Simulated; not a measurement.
# GeCP (doublet): relaxing a cheap start

Aim: relax a generated start of GeCP (doublet) and see which bonds hold.

The runs use an electronic-structure code, Gaussian basis; UKS PBE0/def2-TZVP.

**1. Starting geometry**

3 atoms, charge 0, spin multiplicity 2.

Atoms are counted from 1 here; the program's logs count them from 0.

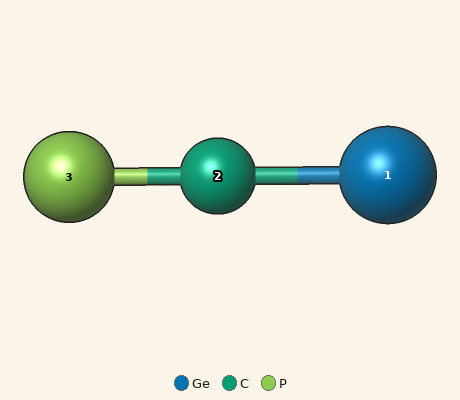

Start geometry, drawn with germanium blue, carbon teal, phosphorus green; atoms are numbered from 1 in the order of the file.

Geometry (Å):

```
atom    x (Å)    y (Å)     z (Å)
 Ge1  0.00000  0.00000  -1.75723
  C2  0.00000  0.00000   0.07658
  P3  0.00000  0.00000   1.68065
```

The start was built by rule and, where that kept it together, relaxed with GFN2-xTB. Sticks and bond lists go by distance. No spin-orbit coupling is included. 

**2. The run**

File in.yaml:

```yaml
crystal:
  periodic: [false, false, false]
  atoms:
    - {symbol: Ge, position_ang: [0.000000, 0.000000, -1.757230]}
    - {symbol: C, position_ang: [0.000000, 0.000000, 0.076583]}
    - {symbol: P, position_ang: [0.000000, 0.000000, 1.680647]}
basis:
  gaussian: {orbitals: def2-TZVP}
magnetization: {spin_polarized: true, initial_magnetization: 1}
hamiltonian: {xc: pbe0}
relax: {f_tol: 0.004, max_steps: 80}
```

On the command line:

```console
$ dft run in.yaml --threads 1 --pin off --events-out ev --progress --plain --max-ram 2176MiB
```

The program printed:

```text
Functional definition: PBE0
  name "PBE0"
  cite "Adamo & Barone, J. Chem. Phys. 110, 6158 (1999) doi:10.1063/1.478522"
  cite "Perdew, Burke & Ernzerhof, Phys. Rev. Lett. 77, 3865 (1996) doi:10.1103/PhysRevLett.77.3865"
  parent pbe
  parameter a = 0.25
  parameter kappa = 0.804
  parameter beta = 0.06672455060314922
  exchange = (1 - a)*pbe_x(kappa = kappa, mu = beta*pi^2/3) + a*exact_x
  correlation = pbe_c(beta = beta)
863 factors; their error is unknown
mean field evaluation 1: about -66819.5400 eV, gradient 4.5e1 eV
mean field evaluation 2: about -66782.5176 eV, gradient 7.9e1 eV
mean field evaluation 4: about -66827.3958 eV, gradient 1.7e1 eV
mean field evaluation 8: about -66829.5733 eV, gradient 8.8e-2 eV
mean field evaluation 16: about -66829.8607 eV, gradient 1.0e-3 eV
mean field evaluation 32: about -66829.6167 eV, gradient 2.0e0 eV
mean field -66829.86074034 eV, -2455.9520833010 hartree, gradient 4.0e-5 eV, S^2 0.780457; 3 other end points of the search recorded, 0 dependent functions left out
the calculation of the forces begins
reference -66829.86076190 eV, -2455.9520840934 hartree; 27, 26 occupied and 89, 90 virtual orbitals, 863 factors
relax step   1: F+E_penalty+E_count = -66829.86074034 eV  Δ(F+E_penalty+E_count) = +0.000e0 eV  max|allowed force component| = 1.612e0 eV/Å  Δτ_max = 0.0000 Å  (82 SCF iters, accepted)
these checks for a lower state are left out or cut short: starts, cluster_reference, orbital_swaps, neighbouring_geometries, increment
863 factors; their error is unknown
mean field -66829.87782581 eV, -2455.9527111805 hartree, gradient 2.3e-5 eV, S^2 0.778695; 0 other end points of the search recorded, 0 dependent functions left out
the calculation of the forces begins
reference -66829.87784743 eV, -2455.9527119749 hartree; 27, 26 occupied and 89, 90 virtual orbitals, 863 factors
relax step   2: F+E_penalty+E_count = -66829.87782581 eV  Δ(F+E_penalty+E_count) = -1.709e-2 eV  max|allowed force component| = 8.892e-1 eV/Å  Δτ_max = 0.0079 Å  (47 SCF iters, accepted)
these checks for a lower state are left out or cut short: starts, cluster_reference, orbital_swaps, neighbouring_geometries, increment
863 factors; their error is unknown
mean field -66829.88472794 eV, -2455.9529648291 hartree, gradient 1.0e-5 eV, S^2 0.776716; 0 other end points of the search recorded, 0 dependent functions left out
the calculation of the forces begins
reference -66829.88474964 eV, -2455.9529656264 hartree; 27, 26 occupied and 89, 90 virtual orbitals, 863 factors
relax step   3: F+E_penalty+E_count = -66829.88472794 eV  Δ(F+E_penalty+E_count) = -6.902e-3 eV  max|allowed force component| = 4.405e-2 eV/Å  Δτ_max = 0.0106 Å  (48 SCF iters, accepted)
these checks for a lower state are left out or cut short: starts, cluster_reference, orbital_swaps, neighbouring_geometries, increment
863 factors; their error is unknown
mean field -66829.88465128 eV, -2455.9529620118 hartree, gradient 1.2e-5 eV, S^2 0.777035; 0 other end points of the search recorded, 0 dependent functions left out
the calculation of the forces begins
reference -66829.88467298 eV, -2455.9529628091 hartree; 27, 26 occupied and 89, 90 virtual orbitals, 863 factors
relax step   4: F+E_penalty+E_count = -66829.88465128 eV  Δ(F+E_penalty+E_count) = +7.666e-5 eV  max|allowed force component| = 9.086e-2 eV/Å  Δτ_max = 0.0019 Å  (47 SCF iters, rejected (line search))
these checks for a lower state are left out or cut short: starts, cluster_reference, orbital_swaps, neighbouring_geometries, increment
863 factors; their error is unknown
mean field evaluation 64: about -66829.8847 eV, gradient 3.8e-5 eV
mean field -66829.88474553 eV, -2455.9529654753 hartree, gradient 5.4e-5 eV, S^2 0.776820; 0 other end points of the search recorded, 0 dependent functions left out
the calculation of the forces begins
reference -66829.88476722 eV, -2455.9529662725 hartree; 27, 26 occupied and 89, 90 virtual orbitals, 863 factors
relax step   5: F+E_penalty+E_count = -66829.88474553 eV  Δ(F+E_penalty+E_count) = -1.758e-5 eV  max|allowed force component| = 1.350e-4 eV/Å  Δτ_max = 0.0004 Å  (33 SCF iters, accepted)
863 factors; their error is unknown
mean field evaluation 96: about -66829.8847 eV, gradient 8.9e-3 eV
mean field -66829.88474553 eV, -2455.9529654753 hartree, gradient 5.4e-5 eV, S^2 0.776820; 4 other end points of the search recorded, 0 dependent functions left out
the calculation of the forces begins
reference -66829.88476722 eV, -2455.9529662725 hartree; 27, 26 occupied and 89, 90 virtual orbitals, 863 factors
Total energy: -66829.88476722 eV, -2455.9529662725 hartree
Atom 0 at     0.000000    -0.000000    -1.762905 Å, force     0.000000     0.000000    -0.000117 eV/Å
Atom 1 at    -0.000000     0.000000     0.094701 Å, force     0.000000    -0.000000     0.000135 eV/Å
Atom 2 at     0.000000    -0.000000     1.668204 Å, force    -0.000000     0.000000    -0.000018 eV/Å
Dipole moment:    -0.000000     0.000000    -0.114157 e Å
```

It took 80 s on 1 thread of Arm Neoverse N1, shared host; peak memory 0.28 GiB.

Relaxation path:

```
step  energy from step 1 (eV)  largest force component (eV/Å)
   1                   0.0000                          1.6117
   2                  -0.0171                          0.8892
   3                  -0.0240                          0.0441
   4                  -0.0239                          0.0909
   5                  -0.0240                          0.0001
```

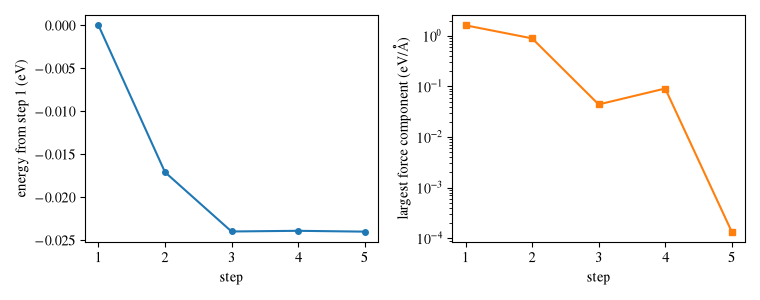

Energy and largest force along the relaxation.

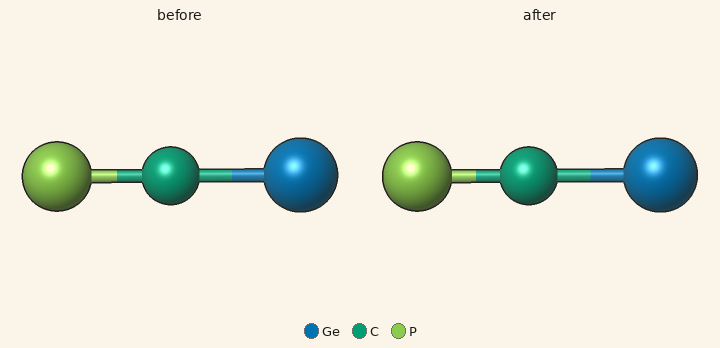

Before and after, at one scale.

Distances of close pairs at the start and the end, largest changes first:

```
  bond  before (Å)  after (Å)  change (Å)
 C2–P3       1.604      1.574      -0.031
Ge1–C2       1.834      1.858      +0.024
```

Mulliken charges at the end point, from the report:

```
atom  value (e)
 Ge1       0.16
  C2      -0.14
  P3      -0.02
```

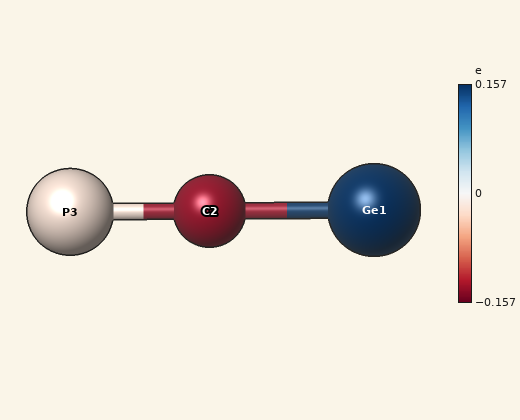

Mulliken charges at the end point, from the report, as colours on the atoms.

At the end: Bond lengths: Ge1–C2 1.858 Å, C2–P3 1.574 Å. Angles: Ge1–C2–P3 180.0°.

**3. Results**

| quantity | value |
| --- | --- |
| steps | 5 |
| energy gained | 0.024 eV |
| shift from the start (rms) | 0.013 Å |
| total energy | -66829.8848 eV |
| dipole moment | 0.55 D |
| ⟨S²⟩ | 0.777 |

The bonds of the start are those of the end. C2–P3 went from 1.604 to 1.574 Å. No vibrations were run, so this is a stationary point, not a proven minimum, and this spin need not be the ground state's.
